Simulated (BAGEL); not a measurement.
# C2H3Cl (SMILES C=CCl): PBE0/def2-SVPD (density fitting with cc-pvqz-jkfit)

Aim: the energy change on altering one bond length of C2H3Cl at PBE0/def2-SVPD (density fitting with cc-pvqz-jkfit), from 2 runs. 

The calculation is run with BAGEL 1.2.2.

2 further runs of the same task are left out: 2 set aside as unsound or not needed.

**The experiment to reproduce.**

From NIST CCCBDB, for the gas: dipole moment 1.45 D.

The results are compared with them further down.

## Step 1: The system as given

The species is C2H3Cl (6 atoms), meant as a singlet with charge 0. SMILES: `C=CCl`. The shape is that of a PBE0-D4/def2-TZVP optimisation.

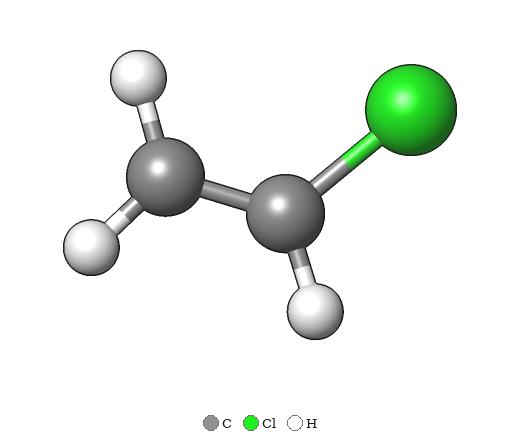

The structure, seen from a chosen angle (carbon grey, chlorine green, hydrogen white).

## Step 2: The energy at PBE0/def2-SVPD (density fitting with cc-pvqz-jkfit)

input.json

```json
{ "bagel": [

{
  "title": "molecule",
  "basis": "def2-svpd.json",
  "df_basis": "cc-pvqz-jkfit",
  "angstrom": true,
  "geometry": [
    { "atom": "C", "xyz": [   -0.461860,    0.202020,   -0.539180 ] },
    { "atom": "C", "xyz": [    0.378470,   -0.011560,    0.455830 ] },
    { "atom": "Cl", "xyz": [    0.897380,   -1.579540,    0.939640 ] },
    { "atom": "H", "xyz": [   -0.883050,   -0.607730,   -1.121290 ] },
    { "atom": "H", "xyz": [   -0.744690,    1.217510,   -0.788270 ] },
    { "atom": "H", "xyz": [    0.813760,    0.779300,    1.053260 ] }
  ]
},
{
  "title": "ks",
  "xc_func": "pbe0"
},
{
  "title": "print",
  "file": "orbitals.molden",
  "orbitals": true
}

]}
```

The basis set def2-SVPD is read from a file made from the Basis Set Exchange's data (not shown).

Command:

```
$ BAGEL_NUM_THREADS=1 BAGEL input.json > input.out
```

The program printed:

```text
* using 1 threads per process

  ===============================================================
  ===============================================================

  *** Geometry ***

  { "atom" : "C", "xyz" : [     -0.872789,      0.381762,     -1.018903 ] },
  { "atom" : "C", "xyz" : [      0.715205,     -0.021845,      0.861394 ] },
  { "atom" : "Cl", "xyz" : [      1.695802,     -2.984898,      1.775662 ] },
  { "atom" : "H", "xyz" : [     -1.668723,     -1.148443,     -2.118931 ] },
  { "atom" : "H", "xyz" : [     -1.407260,      2.300760,     -1.489614 ] },
  { "atom" : "H", "xyz" : [      1.537784,      1.472664,      1.990373 ] },

  Number of auxiliary basis functions:      513

  Since a DF basis is specified, we compute 2- and 3-index integrals:
    o Being stored without compression. Storage requirement is 0.034 GB

  Number of basis functions:       91
  Number of electrons      :       32

    * METHOD: MOLECULE                             0.25

  *** Kohn-Sham DFT ***

    * Removing 9666 points whose weight is below 1.00e-10
    * Grid points: 79770

  === Nuclear Repulsion ===
    89.2688569740

       - DIIS with orbital gradients will be used.

  === KS iteration (pbe0 / def2-svpd.json) ===
      0       -502.33666772          0.10671994           0.28
      1       -501.99742216          0.18277724           0.26
      2       -494.48079984          0.16748320           0.26
      3       -520.06157029          0.14052362           0.26
      4       -536.01087938          0.06742638           0.26
      5       -537.24072807          0.03140631           0.26
      6       -537.52288325          0.02175543           0.26
      7       -537.63320439          0.01631530           0.26
      8       -537.74217247          0.00359960           0.26
      9       -537.74667945          0.00063374           0.26
     10       -537.74694520          0.00011197           0.26
     11       -537.74694933          0.00003861           0.26
     12       -537.74694990          0.00000968           0.26
     13       -537.74694993          0.00000297           0.27
     14       -537.74694994          0.00000106           0.27
     15       -537.74694994          0.00000019           0.27
     16       -537.74694994          0.00000007           0.27
     17       -537.74694994          0.00000003           0.27
     18       -537.74694994          0.00000001           0.28
     19       -537.74694994          0.00000000           0.27
    * SCF iteration converged.

    * Permanent dipole moment:
           (    0.198335,    -0.509394,     0.193133) a.u.

    * METHOD: KS                                   5.72

    * METHOD: PRINT                                0.02

  ===============================================================
```

It took 6.3 s on 1 thread of Arm Neoverse V1, shared host; peak memory 0.35 GiB.

## Step 3: The distorted shape

job.json

```json
{ "bagel" : [

{
  "title" : "molecule",
  "basis" : "def2-svpd.json",
  "df_basis" : "cc-pvqz-jkfit",
  "angstrom" : true,
  "geometry" : [
    { "atom" : "C", "xyz" : [      -0.398662,       0.323520,      -0.451837 ] },
    { "atom" : "C", "xyz" : [       0.441668,       0.109940,       0.543173 ] },
    { "atom" : "Cl", "xyz" : [       0.960578,      -1.458040,       1.026983 ] },
    { "atom" : "H", "xyz" : [      -0.883050,      -0.607730,      -1.121290 ] },
    { "atom" : "H", "xyz" : [      -0.681492,       1.339010,      -0.700927 ] },
    { "atom" : "H", "xyz" : [       0.876958,       0.900800,       1.140603 ] }
  ]
},

{ "title" : "ks", "xc_func" : "pbe0" },

{ "title" : "print", "file" : "orbitals.molden", "orbitals" : true }

]}
```

The basis set def2-SVPD is read from a file made from the Basis Set Exchange's data (not shown).

Command:

```
$ BAGEL_NUM_THREADS=1 BAGEL job.json > job.out
```

The program printed:

```text
* using 1 threads per process

  ===============================================================
  ===============================================================

  *** Geometry ***

  { "atom" : "C", "xyz" : [     -0.753362,      0.611364,     -0.853848 ] },
  { "atom" : "C", "xyz" : [      0.834632,      0.207756,      1.026448 ] },
  { "atom" : "Cl", "xyz" : [      1.815229,     -2.755296,      1.940717 ] },
  { "atom" : "H", "xyz" : [     -1.668723,     -1.148443,     -2.118931 ] },
  { "atom" : "H", "xyz" : [     -1.287833,      2.530362,     -1.324560 ] },
  { "atom" : "H", "xyz" : [      1.657210,      1.702265,      2.155427 ] },

  Number of auxiliary basis functions:      513

  Since a DF basis is specified, we compute 2- and 3-index integrals:
    o Being stored without compression. Storage requirement is 0.034 GB

  Number of basis functions:       91
  Number of electrons      :       32

    * METHOD: MOLECULE                             0.25

  *** Kohn-Sham DFT ***

    * Removing 9486 points whose weight is below 1.00e-10
    * Grid points: 79950

  === Nuclear Repulsion ===
    88.6969945380

       - DIIS with orbital gradients will be used.

  === KS iteration (pbe0 / def2-svpd.json) ===
      0       -502.52263695          0.10574800           0.26
      1       -502.59330917          0.17943652           0.25
      2       -494.81762108          0.16709333           0.26
      3       -520.02527184          0.14385954           0.27
      4       -536.43972443          0.05888501           0.26
      5       -537.32851677          0.02767233           0.26
      6       -537.57285584          0.01853238           0.27
      7       -537.63526090          0.01507712           0.27
      8       -537.73213550          0.00281120           0.27
      9       -537.73492969          0.00052585           0.27
     10       -537.73512376          0.00009526           0.27
     11       -537.73512657          0.00004375           0.27
     12       -537.73512721          0.00001099           0.27
     13       -537.73512725          0.00000195           0.26
     14       -537.73512725          0.00000123           0.26
     15       -537.73512725          0.00000027           0.27
     16       -537.73512725          0.00000007           0.26
     17       -537.73512725          0.00000003           0.26
     18       -537.73512725          0.00000002           0.26
     19       -537.73512725          0.00000000           0.26
    * SCF iteration converged.

    * Permanent dipole moment:
           (    0.194143,    -0.512101,     0.187814) a.u.

    * METHOD: KS                                   5.64

    * METHOD: PRINT                                0.02

  ===============================================================
```

Run time: 6.3 s. Hardware: 1 thread of Arm Neoverse V1, shared host; peak memory 0.35 GiB.

## Step 4: Summary of results

Level: PBE0/def2-SVPD (density fitting with cc-pvqz-jkfit).

| quantity | value |
| --- | --- |
| first shape: total energy | -537.74695 Eh |
| first shape: dipole moment | 1.47 D |
| first shape: HOMO energy | -7.65 eV |
| first shape: LUMO energy | -0.33 eV |
| first shape: HOMO–LUMO gap | 7.33 eV |
| distorted shape: total energy | -537.73513 Eh |
| distorted shape: dipole moment | 1.47 D |
| distorted shape: HOMO energy | -7.66 eV |
| distorted shape: LUMO energy | -0.32 eV |
| distorted shape: HOMO–LUMO gap | 7.34 eV |
| energy change with the C1–H4 bond stretched from 1.083 to 1.245 Å | 0.322 eV |

With the C1–H4 bond stretched from 1.083 to 1.245 Å the energy rises by 0.32 eV (7.4 kcal/mol). The first shape isn't relaxed at this level, so the change isn't measured from a minimum. Experiment gives 1.45 D for the dipole moment (NIST CCCBDB), so the computed value is 0.02 D (1.6 %) too high.
